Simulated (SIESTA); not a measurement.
## Energy of CoSi along an even scaling of the cell

System: CoSi (P2₁3, 8 atoms in the cell).
Method: Kohn-Sham DFT of a periodic cell, PBE, PseudoDojo 0.4 standard, converted to PSML, spin-polarised (SIESTA 5.4.2).

The 7 runs differ only in the geometry, by an even scaling of the cell at fixed fractional positions. The structure derives from an entry of the Crystallography Open Database.

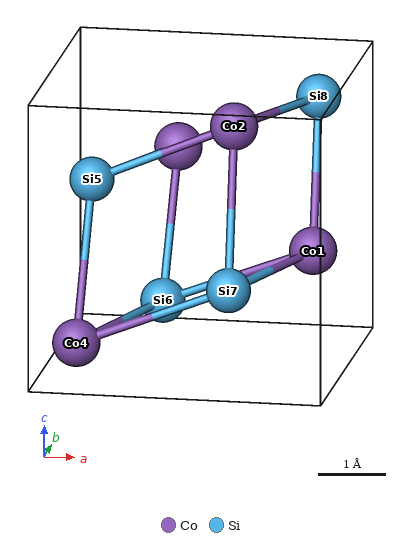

Figure 1. The structure of run 4 (ball-and-stick view of the cell of the calculation, seen slightly off an axis; atoms are numbered from 1 in the order of the input).

### Input of run 4
```
SystemName                      CoSi
SystemLabel                     CoSi
NumberOfSpecies                 2
NumberOfAtoms                   8
%block ChemicalSpeciesLabel
  1  27 Co
  2  14 Si
%endblock ChemicalSpeciesLabel

LatticeConstant                 1.0 Ang
%block LatticeVectors
     4.4380000000     0.0000000000     0.0000000000
     0.0000000000     4.4380000000     0.0000000000
     0.0000000000     0.0000000000     4.4380000000
%endblock LatticeVectors
AtomicCoordinatesFormat         Fractional
%block AtomicCoordinatesAndAtomicSpecies
     0.8600000000     0.6400000000     0.3600000000  1  Co
     0.6400000000     0.3600000000     0.8600000000  1  Co
     0.3600000000     0.8600000000     0.6400000000  1  Co
     0.1400000000     0.1400000000     0.1400000000  1  Co
     0.1570000000     0.3430000000     0.6570000000  2  Si
     0.3430000000     0.6570000000     0.1570000000  2  Si
     0.6570000000     0.1570000000     0.3430000000  2  Si
     0.8430000000     0.8430000000     0.8430000000  2  Si
%endblock AtomicCoordinatesAndAtomicSpecies

%block kgrid.MonkhorstPack
    4   0   0  0.0
    0   4   0  0.0
    0   0   4  0.0
%endblock kgrid.MonkhorstPack
XC.Functional                   GGA
XC.Authors                      PBE
PAO.BasisSize                   DZP
PAO.EnergyShift                 0.01 Ry
Mesh.Cutoff                     800 Ry
Spin                            polarized
%block DM.InitSpin
    1   2.000
    2   2.000
    3   2.000
    4   2.000
    5   0.000
    6   0.000
    7   0.000
    8   0.000
%endblock DM.InitSpin
OccupationFunction              FD
ElectronicTemperature           0.05 eV
MaxSCFIterations                200
SCF.MustConverge                false
SCF.Mixer.Method                Pulay
SCF.Mixer.Weight                0.1
SCF.Mixer.History               10
SCF.DM.Tolerance                5.0e-05
SCF.H.Tolerance                 1.0e-03 eV
WriteForces                     true
Charge.Mulliken                 end
```

Command:
```bash
siesta CoSi.fdf > CoSi.out 2>&1
```

Run 2 differs from it as follows:
```diff
-     4.4380000000     0.0000000000     0.0000000000
-     0.0000000000     4.4380000000     0.0000000000
-     0.0000000000     0.0000000000     4.4380000000
+     4.3780196744     0.0000000000     0.0000000000
+     0.0000000000     4.3780196744     0.0000000000
+     0.0000000000     0.0000000000     4.3780196744
```

### Results, with one run withheld

| run | volume per atom (Å³) | free energy per atom, from the lowest run given (meV) | pressure (GPa) |
| --- | --- | --- | --- |
| 1 | 10.271 | 20.86 | 13.55 |
| 2 | 10.489 | ? | ? |
| 3 | 10.708 | 0.00 | 2.22 |
| 4 | 10.926 | 0.20 | −2.37 |
| 5 | 11.145 | 6.28 | −6.44 |
| 6 | 11.363 | 17.64 | −10.12 |
| 7 | 11.582 | 33.72 | −13.39 |

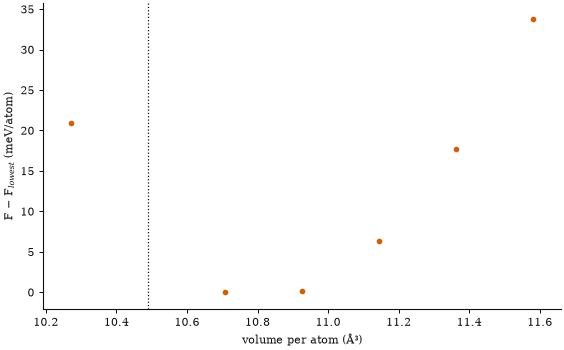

Figure 2. Free energy per atom of the runs given; the dotted line marks run 2.

Estimate the energy of run 2 from the others.

A cubic polynomial in V^(−2/3) (the Birch–Murnaghan form), fitted to the 6 runs given, misses them by at most 0.03 meV per atom. With x = V^(−2/3) − 0.20237 Å⁻², it reads F = 1.2475 − 1794.4 x + 4.1122e+05 x² + 1.1628e+06 x³ (meV per atom). At run 2 it gives 6.64 meV per atom, and the run itself gives 6.55. The slope of the fit gives a pressure −dF/dV of 7.54 GPa there, and the run prints 7.52 GPa. The fit has its minimum at 10.811 Å³ per atom, where V d²F/dV² gives 231 GPa. Cell shape and fractional positions are held, so this is the stiffness under even scaling; the relaxed bulk modulus wasn't computed.

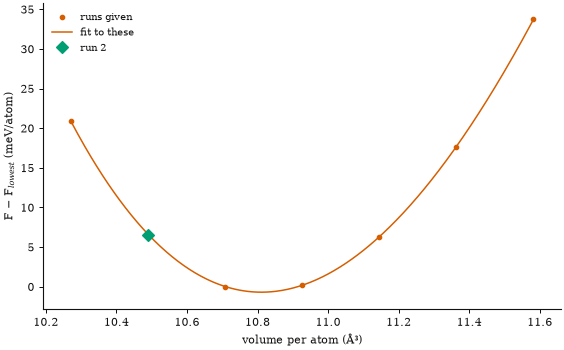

Figure 3. The fit and the withheld run.

### Some lines of the output (run 2)
```
[...]
outcell: Cell volume (Ang**3)        :     83.9137
stepf: Fermi-Dirac step function
siesta: Etot    =    -17075.220848
siesta: FreeEng =    -17075.260467
        iscf     Eharris(eV)        E_KS(eV)     FreeEng(eV)     dDmax    Ef(eV) dHmax(eV)
siesta: E_KS(eV) =           -17118.0419
siesta: E_KS - E_eggbox =    -17118.0419
siesta: Etot    =    -17118.041854
siesta: FreeEng =    -17118.056201
siesta:         Fermi =      -4.644249
siesta: Cell volume =         83.913749 Ang**3
    Orbital volume contribution        =           5.275033 eV
```

Notes: Points of doubt noted for this run: short basis over semicore shells. With a small basis of atomic orbitals these values can differ much from converged plane-wave results.

Timing: 7 timed runs behind this (PBE single point; inputs of 8 atoms) needed 4.5 to 5 min of wall time each (median 4.7 min), on one thread of Arm Neoverse V2. Launch command of the longest: `siesta < CoSi.fdf > CoSi.out 2>&1`. The hosts were shared, so the times are rough.
